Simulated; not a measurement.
# CsEuCl3: parallel and opposed starts

A self-consistent run ends on one state, which hangs on the start. Several orders of CsEuCl3 are therefore started and their energies compared.

Main program and level: unnamed code; LDA with U = 6 eV on Eu f; plane-wave spin-polarised DFT, collinear, default PAW files, self-consistent single point.

### Step 1. The structure

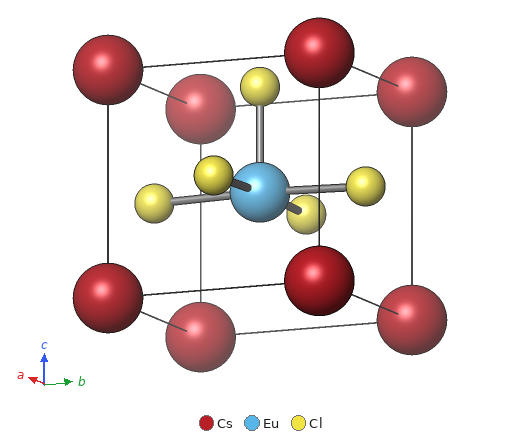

The starting structure, seen from a free direction (caesium red, europium blue, chlorine yellow). Some periodic images of atoms are drawn too.

### Step 2. Order 1, typed as ferro +

A self-consistent run from these starting moments shows which magnetic state they lead to.

All moments start parallel, the simplest order.

Input file input.yaml:

```yaml
crystal:
  lattice:
    - [5.588, 0.0, 0.0]
    - [0.0, 5.588, 0.0]
    - [0.0, 0.0, 5.619]
  atoms:
    - { symbol: Cs, position: [0.0, 0.0, 0.0] }
    - { symbol: Eu, position: [0.5, 0.5, 0.512], spin: 7.0 }
    - { symbol: Cl, position: [0.5, 0.5, 0.974] }
    - { symbol: Cl, position: [0.0, 0.5, 0.5] }
    - { symbol: Cl, position: [0.5, 0.0, 0.5] }
magnetization:
  spin_polarized: true
kpoints:
  mp_grid: { grid: [6, 6, 6] }
hamiltonian:
  xc: lda
  hubbard:
    sites: [{ species: Eu, l: f, u_eff: 6.0 }]
    projectors: ortho-atomic
scf:
  occupations: { method: fermi_dirac, width: 0.05 }
  lower_state_search: "off"
checkpoint:
  write: ground.run
  compress: false
  write_wavefunctions: false
  write_every: 100000
```

On the command line:

```
dft run input.yaml --threads 4 --pin off --max-ram 8192MiB --backend cpu --events-out ev --progress --plain --runs-dir out
```

Numbers of over 12 decimals in the logs are rounded to 6 here.

Output:

```text
Engine: dft, aarch64-unknown-linux-gnu
Pseudopotentials: kind: paw
Pseudopotential: Cs, paw, valence charge 9, recommended cutoff 420 eV (normal), Cs.paw
Pseudopotential: Eu, paw, valence charge 17, recommended cutoff 420 eV (normal), Eu.paw
Pseudopotential: Cl, paw, valence charge 7, recommended cutoff 420 eV (normal), Cl.paw
Functional definition: SPW92
  exchange = slater_x
  correlation = pw_c
Crystal: 5 atoms, lattice volume = 175.457 Å³
Basis set: ecut = 420 eV, 3407 PW (Γ)
Bands: 33, of which v1, the nominal top of the filled ones, is band 24 counted from 1 (23 counted from 0)
Symmetry: 8 space group operations
Space group: P4mm (ITA 99), of the structure as read, at distance tolerance 5.6e-5 Å
Magnetic group: BNS 99.163 (UNI 823), of the structure as read, at distance tolerance 5.6e-5 Å
k-points: 40 of 216 (time reversal used)
Non-local potential: Cs, projectors of the file, l = 0: 3, l = 1: 2, l = 2: 2, l = 3: 2
Non-local potential: Eu, projectors of the file, l = 0: 3, l = 1: 2, l = 2: 2, l = 3: 3
Non-local potential: Cl, projectors of the file, l = 0: 2, l = 1: 2, l = 2: 2
PAW form: soft (Blöchl's): semilocal exchange-correlation on the pseudo side does not see the compensation charge
PAW frozen core: Cs, regenerated for the run's functional, and the local potential with it (the file was generated under x = pbe(κ = 0.804, μ = 0.219515), c = pbe(β = 0.066725))
PAW frozen core: Eu, regenerated for the run's functional, and the local potential with it (the file was generated under x = pbe(κ = 0.804, μ = 0.219515), c = pbe(β = 0.066725))
PAW frozen core: Cl, regenerated for the run's functional, and the local potential with it (the file was generated under x = pbe(κ = 0.804, μ = 0.219515), c = pbe(β = 0.066725))
PAW one-centre angular grid: Cs, 194 points (default); XC on 64 Gauss nodes
PAW one-centre angular grid: Eu, 590 points (default); XC on 64 Gauss nodes
PAW one-centre angular grid: Cl, 110 points (default); XC on 64 Gauss nodes
Initial density: superposition of atomic densities (chi_scale 0.1, normalization cell, long waves kept (reshape's long-wave potential 0.01 eV rms))
Starting moments: Σ|m| = 7 μB on 1 of 5 sites
Initial wavefunctions: pseudopotential atomic-orbital guess
Functional: x = slater, c = lda
SCF iter   1: F=—  HF=-17213.433933 eV  |F-HF|=—  |Δ(HF+E_count)|=         —  Δρ=1.61e-1 (↑1.61e-1 ↓1.16e-1)  dr2=5.92e0  dr2_m=3.05e1  M=7.000 μB ∫|m|=7.298 μB  β_m=1.00  ethr=3.10e-3  ⟨swp⟩=9.3  Hψ=13506  notcnv=0
preconditioner: auto → Resta (q_TF=auto, 2.191 Å⁻¹)  ε∞=3.6  [insulator: Δε(μ)=3.675 eV  Ē_g=11.094 eV  σ=0.050 eV  W_gap=1.00  n_scr=26 (ndim 8)  ℏωp=17.7 eV  f_vac=0.009  D(μ)=0.00/eV (n_scr^D=0)  ε∞_Penn≈3.6]
spin=Collinear: Resta preconditioning applied to the charge; magnetization (m = ρ↑ − ρ↓) channel mixes plain (no charge-response kernel on spin).
SCF iter   2: F=—  HF=-17205.542441 eV  |F-HF|=—  |Δ(HF+E_count)|=    7.89e0  Δρ=2.90e-2 (↑2.90e-2 ↓1.29e-2)  dr2=1.66e0  dr2_m=5.61e-1  M=7.000 μB ∫|m|=7.167 μB  β_m=1.00  ethr=3.10e-3  ⟨swp⟩=3.3  Hψ=7162  notcnv=0  defer=178
SCF iter   3: F=—  HF=-17208.201249 eV  |F-HF|=—  |Δ(HF+E_count)|=    2.66e0  Δρ=5.65e-3 (↑5.65e-3 ↓3.92e-3)  dr2=3.13e-1  dr2_m=6.47e-3  M=7.000 μB ∫|m|=7.115 μB  β_m=1.00  ethr=3.10e-3  ⟨swp⟩=3.7  Hψ=6099  notcnv=0  defer=179
SCF iter   4: F=—  HF=-17210.765792 eV  |F-HF|=—  |Δ(HF+E_count)|=    2.56e0  Δρ=3.14e-3 (↑3.14e-3 ↓2.50e-3)  dr2=4.35e-2  dr2_m=5.21e-3  M=7.000 μB ∫|m|=7.102 μB  β_m=0.30  ethr=6.65e-4  ⟨swp⟩=4.1  Hψ=6563  notcnv=0  defer=160
SCF iter   5: F=—  HF=-17212.394092 eV  |F-HF|=—  |Δ(HF+E_count)|=    1.63e0  Δρ=2.85e-3 (↑1.12e-3 ↓2.85e-3)  dr2=1.07e-2  dr2_m=4.53e-3  M=7.000 μB ∫|m|=7.097 μB  β_m=0.30  ethr=9.25e-5  ⟨swp⟩=3.0  Hψ=5619  notcnv=0  defer=161
SCF iter   6: F=—  HF=-17213.001370 eV  |F-HF|=—  |Δ(HF+E_count)|=   6.07e-1  Δρ=2.60e-3 (↑2.60e-3 ↓2.25e-3)  dr2=1.81e-3  dr2_m=9.16e-3  M=7.000 μB ∫|m|=7.093 μB  β_m=0.30  ethr=2.28e-5  ⟨swp⟩=2.5  Hψ=5450  notcnv=0  defer=161
SCF iter   7: F=—  HF=-17213.256173 eV  |F-HF|=—  |Δ(HF+E_count)|=   2.55e-1  Δρ=2.09e-3 (↑1.51e-3 ↓2.09e-3)  dr2=6.82e-4  dr2_m=5.16e-3  M=7.000 μB ∫|m|=7.091 μB  β_m=0.30  ethr=3.86e-6  ⟨swp⟩=2.0  Hψ=4728  notcnv=0  defer=161
SCF iter   8: F=—  HF=-17213.376432 eV  |F-HF|=—  |Δ(HF+E_count)|=   1.20e-1  Δρ=1.68e-3 (↑1.55e-3 ↓1.68e-3)  dr2=4.62e-5  dr2_m=4.18e-3  M=7.000 μB ∫|m|=7.090 μB  β_m=0.30  ethr=1.45e-6  ⟨swp⟩=2.1  Hψ=4756  notcnv=0  defer=161
Mixer restart at iter 8: flushing history
spin-set hold released at iteration 8 (site moments contracting): the magnetisation degrees of freedom join the quasi-Newton model from the next iteration; the mixer history was flushed
SCF iter   9: F=—  HF=-17213.435385 eV  |F-HF|=—  |Δ(HF+E_count)|=   5.90e-2  Δρ=1.39e-3 (↑1.21e-3 ↓1.39e-3)  dr2=5.82e-5  dr2_m=2.72e-3  M=7.000 μB ∫|m|=7.089 μB  β_m=0.65  ethr=9.82e-8  ⟨swp⟩=3.0  Hψ=4855  notcnv=0  defer=161
SCF iter  10: F=—  HF=-17213.495287 eV  |F-HF|=—  |Δ(HF+E_count)|=   5.99e-2  Δρ=5.41e-4 (↑5.41e-4 ↓2.30e-4)  dr2=1.39e-4  dr2_m=2.37e-4  M=7.000 μB ∫|m|=7.087 μB  β_m=0.69  ethr=9.82e-8  ⟨swp⟩=3.0  Hψ=6721  notcnv=0  defer=161
SCF iter  11: F=—  HF=-17213.495267 eV  |F-HF|=—  |Δ(HF+E_count)|=   2.05e-5  Δρ=1.43e-4 (↑6.02e-5 ↓1.43e-4)  dr2=3.11e-5  dr2_m=1.05e-5  M=7.000 μB ∫|m|=7.088 μB  β_m=0.66  ethr=9.82e-8  ⟨swp⟩=2.4  Hψ=4514  notcnv=0  defer=161
SCF iter  12: F=—  HF=-17213.495261 eV  |F-HF|=—  |Δ(HF+E_count)|=   5.27e-6  Δρ=5.51e-5 (↑3.52e-5 ↓5.51e-5)  dr2=7.06e-7  dr2_m=3.25e-6  M=7.000 μB ∫|m|=7.088 μB  β_m=0.83  ethr=6.62e-8  ⟨swp⟩=1.5  Hψ=3582  notcnv=0  defer=161
SCF iter  13: F=—  HF=-17213.495264 eV  |F-HF|=—  |Δ(HF+E_count)|=   3.24e-6  Δρ=1.73e-5 (↑1.23e-5 ↓1.73e-5)  dr2=5.40e-8  dr2_m=3.51e-7  M=7.000 μB ∫|m|=7.088 μB  β_m=0.90  ethr=2.13e-10  ⟨swp⟩=15.6  Hψ=16942  notcnv=0
iter 14 met the thresholds in force, and the SCF goes on: an eigenvalue changes by 0.19 meV, over its tolerance of 0.06 meV (output.eigenvalues, Limitations)
SCF iter  14: F=-17213.495265 eV  HF=-17213.495265 eV  |F-HF|=7.04e-9  |Δ(HF+E_count)|=   3.66e-7  Δρ=2.82e-6 (↑2.05e-6 ↓2.82e-6)  dr2=2.31e-9  dr2_m=9.37e-9  M=7.000 μB ∫|m|=7.088 μB  β_m=0.95  ethr=1.15e-10  ⟨swp⟩=3.0  Hψ=6639  notcnv=0
SCF iter  15: F=-17213.495265 eV  HF=-17213.495265 eV  |F-HF|=1.24e-10  |Δ(HF+E_count)|=   9.98e-9  Δρ=2.57e-7 (↑1.71e-7 ↓2.57e-7)  dr2=2.37e-10  dr2_m=4.82e-11  M=7.000 μB ∫|m|=7.088 μB  ethr=4.91e-12  ⟨swp⟩=1.4  Hψ=7301  notcnv=0
SCF 1 converged in 15 iterations: F = -17213.495265 eV  dr2 = 2.37e-10
  greatest PAW one-centre occupation: 1.000 electrons in one spin orbital (limit 2), on the Eu atom at site 1 (counted from 0), in its partial waves of l = 0
SCF converged after 15 iterations
an eigenvalue changed by more than its tolerance at an iteration that met the thresholds in force, so the SCF went on 1 time: the last check found none over its tolerance
Magnetization: 7.0000 μB (27.0000 up, 20.0000 down)
Absolute magnetization: 7.0881 μB (∫|ρ↑−ρ↓|, with the PAW one-centre terms)
Spin contamination: 0.0060 ħ² per cell (⟨S²⟩ above its minimum at these occupations)
Per-site moments (μB) at R_I (Å): [(0.000978489, 1.631030), (6.777435, 1.070841), (-0.013109, 1.070841), (-0.011808, 1.152861), (-0.011808, 1.152861)]
Free energy (F): -17213.495265 eV
Harris-Foulkes:  -17213.495265 eV  (|F-HF|=1.24e-10)
Internal energy: -17213.495265 eV  (E = F + TS)
E sigma→0 (E₀):  -17213.495265 eV
Fermi energy:    5.414655 eV
--- Per-component energies (eV) ---
  E_band       = -219.675224
  E_kinetic    = 975.827706
  E_local      = -3917.461983  (includes V_loc(G=0)·N_el)
  E_nonlocal   = 613.090158
  E_hartree    = 1536.953888
  E_xc         = -665.206205
  E_vxc        = -692.198410  (∫ρ·V_xc dr)
  E_hubbard    = 0.150659  (on-site DFT+U / exact-exchange correction)
  E_vhub       = -20.657526  (the Hubbard potential's part of the band-sum identity)
  E_paw        = -12972.930815  (= ΣΔE_a)
  E_vpaw       = -252.183427  (= ΣTr[D̂ρ^β])
  E_aug_tail   = 0.000295  (compensation charges beyond the density's cutoff)
  E_ewald      = -2785.895888
  E_core_change = 1.976920  (= ΣΔE_core)
  E_smearing   = -0.000000  (= −TS)
  E_closure    = -0.000000  (closes the sum)
  Σ components = -17213.495265   (vs F -17213.495265, Δ=0.00e0)
Occupation matrices written to <dir>
```

Elapsed: 19 s, on 4 threads of Arm Neoverse V2, shared host; peak memory 0.72 GiB.

Site moment by atom:

```csv
atom,site moment (μB)
Cs1,0.00
Eu2,6.78
Cl3,-0.01
Cl4,-0.01
Cl5,-0.01
```

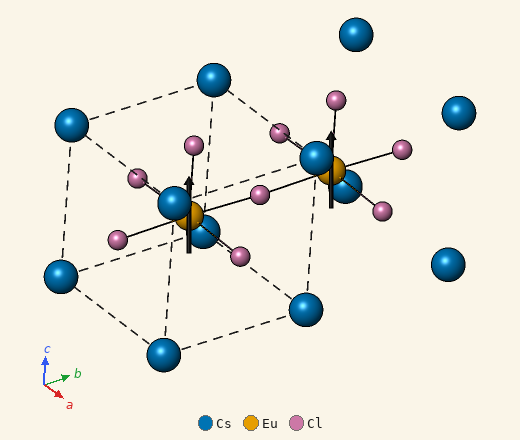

Site moment as arrows, the longest 6.78 μB. Up and down stand for the sign. Arrows give size and sign along the axis of quantisation, drawn up and down the page. 1×2×1 cells are drawn. Some periodic images of atoms are drawn too.

The run ends ferromagnetic, with moments up to 6.78 μB.

### Step 3. Start 2: antiferro q=(1/2,1/2,0) +−

Wavevectors q are in fractions of the reciprocal vectors of the first cell as typed.

Opposed moments come next; the k mesh has the same density, so that energies compare.

This order needs a doubled cell of 10 atoms.

input.yaml, the sections that differ from step 2:

```yaml
crystal:
  lattice:
    - [11.176, 0.0, 0.0]
    - [5.588, 5.588, 0.0]
    - [0.0, 0.0, 5.619]
  atoms:
    - { symbol: Cs, position: [0.0, 0.0, 0.0] }
    - { symbol: Cs, position: [0.5, 0.0, 0.0] }
    - { symbol: Eu, position: [0.0, 0.5, 0.512], spin: 7.0 }
    - { symbol: Eu, position: [0.5, 0.5, 0.512], spin: -7.0 }
    - { symbol: Cl, position: [0.0, 0.5, 0.974] }
    - { symbol: Cl, position: [0.5, 0.5, 0.974] }
    - { symbol: Cl, position: [0.75, 0.5, 0.5] }
    - { symbol: Cl, position: [0.25, 0.5, 0.5] }
    - { symbol: Cl, position: [0.25, 0.0, 0.5] }
    - { symbol: Cl, position: [0.75, 0.0, 0.5] }
kpoints:
  mp_grid: { grid: [3, 6, 6] }
# magnetization, hamiltonian, scf, checkpoint: as in step 2
```

Output:

```text
[...]
Crystal: 10 atoms, lattice volume = 350.915 Å³
Basis set: ecut = 420 eV, 6811 PW (Γ)
Bands: 65, of which v1, the nominal top of the filled ones, is band 47 counted from 1 (46 counted from 0)
Symmetry: 8 space group operations
[...]
k-points: 24 of 108 (time reversal used)
[...]
Starting moments: Σ|m| = 14 μB on 2 of 10 sites
Starting magnetic order: antiferromagnet; a translation exchanges its spin sublattices: spin-degenerate at every k-point
[...]
the translation (0.5, 0, 0) carries every atom to within crystal.symmetry.tolerance of an atom of its element with the starting moment reversed, but both spin channels are solved: the dense FFT box has an odd point count along it
SCF iter   1: F=—  HF=-34426.904345 eV  |F-HF|=—  |Δ(HF+E_count)|=         —  Δρ=1.40e-1 (↑1.40e-1 ↓1.40e-1)  dr2=1.19e1  dr2_m=6.10e1  M=0.000 μB ∫|m|=14.599 μB  β_m=1.00  ethr=3.10e-3  ⟨swp⟩=12.2  Hψ=18970  notcnv=0  defer=4
[...]
SCF iter  13: F=-34426.990277 eV  HF=-34426.990277 eV  |F-HF|=2.20e-9  |Δ(HF+E_count)|=   1.44e-8  Δρ=7.86e-7 (↑7.86e-7 ↓6.15e-7)  dr2=3.80e-9  dr2_m=1.07e-9  M=0.000 μB ∫|m|=14.170 μB  ethr=4.66e-11  ⟨swp⟩=1.0  Hψ=8138  notcnv=0
SCF 1 converged in 13 iterations: F = -34426.990277 eV  dr2 = 3.80e-9
[...]
SCF converged after 13 iterations
[...]
Magnetization: 0.0000 μB (47.0000 up, 47.0000 down)
Absolute magnetization: 14.1698 μB (∫|ρ↑−ρ↓|, with the PAW one-centre terms)
[...]
Per-site moments (μB) at R_I (Å): [(-3.117185644805375e-8, 1.631030), (-3.1171854788589284e-8, 1.631030), (6.778823, 1.070841), (-6.778819, 1.070841), (-0.013067, 1.070841), (0.013066, 1.070841), (-1.2727741411838686e-7, 1.152861), (-1.2727741733580342e-7, 1.152861), (-1.272774171595184e-7, 1.152861), (-1.2727741755412362e-7, 1.152861)]
Free energy (F): -34426.990277 eV
[...]
Internal energy: -34426.990277 eV  (E = F + TS)
E sigma→0 (E₀):  -34426.990277 eV
Fermi energy:    5.400075 eV
[...]
Occupation matrices written to <dir>
```

It took 35 s on 4 threads; peak memory 1.4 GiB.

Site moment by atom:

```csv
atom,site moment (μB)
Cs1,0.00
Cs2,0.00
Eu3,6.78
Eu4,-6.78
Cl5,-0.01
Cl6,0.01
Cl7,0.00
Cl8,0.00
Cl9,0.00
Cl10,0.00
```

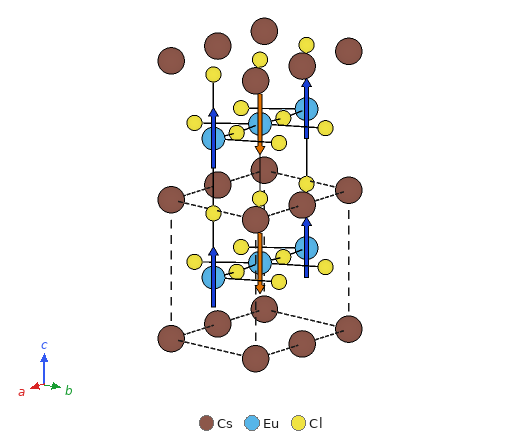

Site moment as arrows, the longest 6.78 μB. Up and down stand for the sign. Arrows give size and sign along the axis of quantisation, drawn up and down the page. The two directions have two colours. 1×1×2 cells are drawn. Some periodic images of atoms are drawn too.

The run ends antiferromagnetic, with moments up to 6.78 μB.

### Step 4. Start 3: antiferro q=(0,0,1/2) +−

A self-consistent run from these starting moments shows which magnetic state they lead to.

This order needs a doubled cell of 10 atoms.

This run holds the same structure in another cell (a 11.176 → 5.588 Å, b 7.903 → 5.588 Å, c 5.619 → 11.238 Å, γ 45.0 → 90.0°).

input.yaml, the sections that differ from step 3:

```yaml
crystal:
  lattice:
    - [5.588, 0.0, 0.0]
    - [0.0, 5.588, 0.0]
    - [0.0, 0.0, 11.238]
  atoms:
    - { symbol: Cs, position: [0.0, 0.0, 0.0] }
    - { symbol: Cs, position: [0.0, 0.0, 0.5] }
    - { symbol: Eu, position: [0.5, 0.5, 0.256], spin: 7.0 }
    - { symbol: Eu, position: [0.5, 0.5, 0.756], spin: -7.0 }
    - { symbol: Cl, position: [0.5, 0.5, 0.487] }
    - { symbol: Cl, position: [0.5, 0.5, 0.987] }
    - { symbol: Cl, position: [0.0, 0.5, 0.25] }
    - { symbol: Cl, position: [0.0, 0.5, 0.75] }
    - { symbol: Cl, position: [0.5, 0.0, 0.25] }
    - { symbol: Cl, position: [0.5, 0.0, 0.75] }
kpoints:
  mp_grid: { grid: [6, 6, 3] }
# magnetization, hamiltonian, scf, checkpoint: as in step 3
```

Output:

```text
[...]
Crystal: 10 atoms, lattice volume = 350.915 Å³
Basis set: ecut = 420 eV, 6825 PW (Γ)
Bands: 65, of which v1, the nominal top of the filled ones, is band 47 counted from 1 (46 counted from 0)
Symmetry: 8 space group operations
[...]
k-points: 20 of 108 (time reversal used)
[...]
Starting moments: Σ|m| = 14 μB on 2 of 10 sites
[...]
Per-site moments (μB) at R_I (Å): [(-0.000114738, 1.631030), (0.000114738, 1.631030), (6.778056, 1.070841), (-6.778056, 1.070841), (-0.00397447, 1.070841), (0.00397447, 1.070841), (-0.011775, 1.152861), (0.011775, 1.152861), (-0.011775, 1.152861), (0.011775, 1.152861)]
Free energy (F): -34426.990323 eV
[...]
Internal energy: -34426.990323 eV  (E = F + TS)
E sigma→0 (E₀):  -34426.990323 eV
Fermi energy:    5.409645 eV
[...]
Occupation matrices written to <dir>
[key lines of the parts left out:]
SCF converged after 15 iterations
Magnetization: 0.0000 μB (47.0000 up, 47.0000 down)
```

The job ended after 18 s (4 threads; peak memory 1.2 GiB).

[end of part 1 of 2]

[Logs and program files are shortened in this print: banners, set-up blocks, solver, clock and traceback lines can be left out without a mark of their own.]

[Logs are printed without paths, hosts, clocks, repeated set-up lines and the standing remarks that a program may print on its own settings, such as how far it seeks lower states.]

[Hosts, paths, dates, database ids (printed as entryN), source tags and the programs' standing remarks are cut or masked in the printed files.]

[Where a cell is said to come from a database of computed structures, the database is the Materials Project.]
